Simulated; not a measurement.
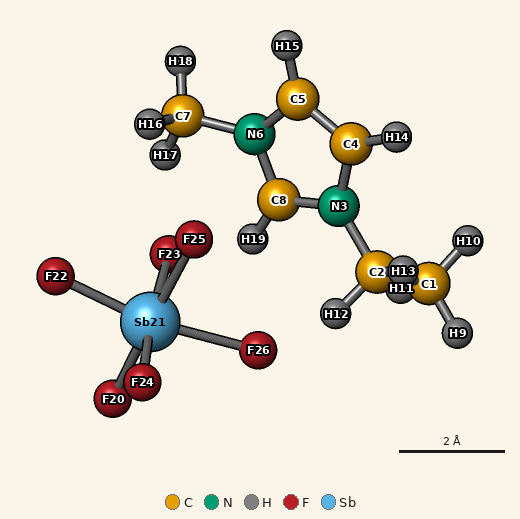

Fig. 1: The structure as given in the input (ball-and-stick view, seen at a tilt; atoms are numbered from 1 in the order of the input). Sticks mark near contacts.

## C6H11F6N2Sb (charge −1): single-point calculation

System: C6H11F6N2Sb, charge −1, multiplicity 2.
Method: UKS PBE0-D4/def2-SVP.

The geometry comes from this level: PBE-D4/def2-SVP.

### Output
```
Functional definition: PBE0
  name "PBE0"
  cite "Adamo & Barone, J. Chem. Phys. 110, 6158 (1999) doi:10.1063/1.478522"
  cite "Perdew, Burke & Ernzerhof, Phys. Rev. Lett. 77, 3865 (1996) doi:10.1103/PhysRevLett.77.3865"
  parent pbe
  parameter a = 0.25
  parameter kappa = 0.804
  parameter beta = 0.06672455060314922
  exchange = (1 - a)*pbe_x(kappa = kappa, mu = beta*pi^2/3) + a*exact_x
  correlation = pbe_c(beta = beta)
these checks for a lower state are left out or cut short: starts
2829 factors; integrals over basis functions are off by at most 1.4e-3 eV
mean field evaluation 1: about -32177.1340 eV, gradient 8.2e0 eV
mean field evaluation 2: about -32177.4927 eV, gradient 4.0e-1 eV
mean field evaluation 4: about -32178.1738 eV, gradient 8.7e-3 eV
mean field -32178.17381415 eV, -1182.5260765206 hartree, gradient 7.2e-5 eV, S^2 0.753674; 0 other end points of the search recorded, 0 dependent functions left out
reference -32178.17385378 eV, -1182.5260779768 hartree; 70, 69 occupied and 207, 208 virtual orbitals, 2829 factors
Total energy: -32178.91905285 eV, -1182.5534635377 hartree
Checks for a lower state left out: starts
```

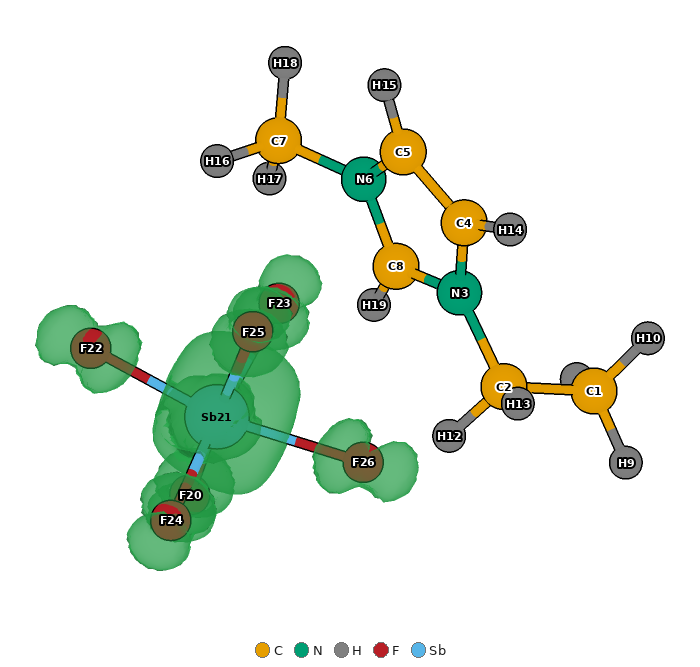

Fig. 2: Isosurfaces of the spin density (α minus β) at +0.03 (green) and −0.03 e/Å³ (red), seen at a tilt. The unpaired spin (1 electron) lies mostly on Sb21 (about 0.3), F20 (about 0.1), F22 (about 0.1), F25 (about 0.1) and F24 (about 0.1), in electrons by Hirshfeld's partition. Only one sign reaches the isovalue.

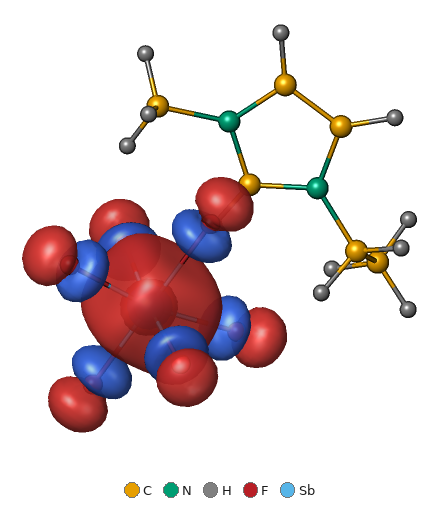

Fig. 3: The HOMO (α) at ±0.1 Å⁻³ᐟ² (blue and red are the two phases), seen at a tilt. Its weight (Hirshfeld) is mainly on Sb21 (35 %), F20 (10 %), F22 (10 %), F25 (10 %) and F26 (10 %). Its energy is −0.46 eV.

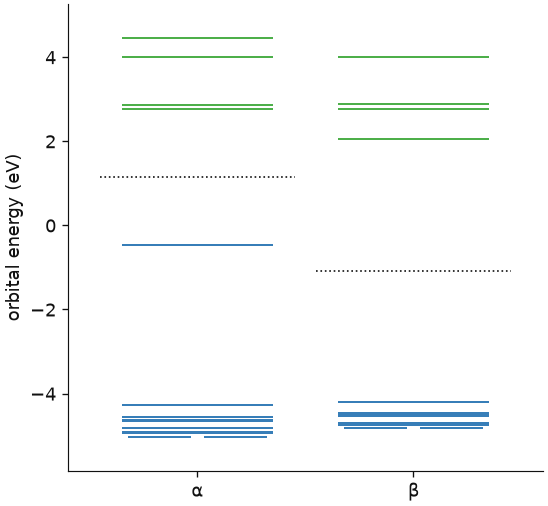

Fig. 4: Orbital energies near the frontier for α and β spins; the dotted line parts filled from empty levels, and levels within 0.02 eV of each other stand side by side. α: highest filled −0.46 eV, lowest empty 2.77 eV, 3.23 eV apart; β: highest filled −4.20 eV, lowest empty 2.05 eV, 6.25 eV apart.

The run was set up as follows.

### Input
```yaml
crystal:
  periodic: [false, false, false]
  atoms:
    - {symbol: C, position_ang: [3.059734, 1.066696, 0.245783]}
    - {symbol: C, position_ang: [2.192345, -0.178587, 0.392993]}
    - {symbol: N, position_ang: [0.901690, 0.106611, 1.028718]}
    - {symbol: C, position_ang: [0.541641, -0.123336, 2.349980]}
    - {symbol: C, position_ang: [-0.800519, 0.153711, 2.452391]}
    - {symbol: N, position_ang: [-1.226607, 0.565614, 1.200237]}
    - {symbol: C, position_ang: [-2.605508, 0.637585, 0.720972]}
    - {symbol: C, position_ang: [-0.191337, 0.483367, 0.341412]}
    - {symbol: H, position_ang: [4.031529, 0.791542, -0.211720]}
    - {symbol: H, position_ang: [3.261196, 1.567904, 1.216616]}
    - {symbol: H, position_ang: [2.569357, 1.790075, -0.435907]}
    - {symbol: H, position_ang: [1.932413, -0.587922, -0.617847]}
    - {symbol: H, position_ang: [2.688032, -0.955907, 1.009029]}
    - {symbol: H, position_ang: [1.265202, -0.463217, 3.096410]}
    - {symbol: H, position_ang: [-1.482874, 0.082942, 3.304277]}
    - {symbol: H, position_ang: [-2.987547, -0.398643, 0.638232]}
    - {symbol: H, position_ang: [-2.563692, 1.032895, -0.317998]}
    - {symbol: H, position_ang: [-3.216331, 1.259404, 1.403926]}
    - {symbol: H, position_ang: [-0.277091, 0.742783, -0.736160]}
    - {symbol: F, position_ang: [-0.981329, -0.646037, -4.497550]}
    - {symbol: Sb, position_ang: [-1.036987, -1.152891, -2.534844]}
    - {symbol: F, position_ang: [-3.012076, -1.610387, -2.562512]}
    - {symbol: F, position_ang: [-1.549914, 0.910281, -1.977892]}
    - {symbol: F, position_ang: [-0.432235, -3.043126, -2.916227]}
    - {symbol: F, position_ang: [-1.050421, -1.587946, -0.434209]}
    - {symbol: F, position_ang: [0.971319, -0.443431, -2.158098]}
basis:
  gaussian: {orbitals: def2-SVP, initial_orbitals: start.molden}
total_charge: -1
magnetization: {spin_polarized: true, initial_magnetization: 1}
hamiltonian: {xc: pbe0, dispersion: d4}
scf: {omitted_lower_state_checks: [starts]}
output: {orbitals: {seedname: orbitals}}
```

Command:
```bash
dft run in.yaml --threads 4 --pin off --events-out ev --progress --plain --max-ram 6963MiB
```

### Key numbers

```json
{"quantity": "outcome", "value": "converged"}
{"quantity": "total energy", "value": "−32178.9191 eV"}
{"quantity": "mean-field energy", "value": "−32178.1739 eV"}
{"quantity": "dispersion energy", "value": "−0.7452 eV"}
{"quantity": "⟨S²⟩", "value": "0.754"}
{"quantity": "SCF solution under orbital rotations", "value": "stable"}
{"quantity": "HOMO (either spin)", "value": "−0.46 eV"}
{"quantity": "LUMO (either spin)", "value": "2.05 eV"}
{"quantity": "hardware", "value": "4 threads of Arm Neoverse V2, 23 GiB of memory available, shared host"}
{"quantity": "wall time", "value": "21 s (CPU time 80 s)"}
{"quantity": "peak memory", "value": "1.7 GiB"}
```
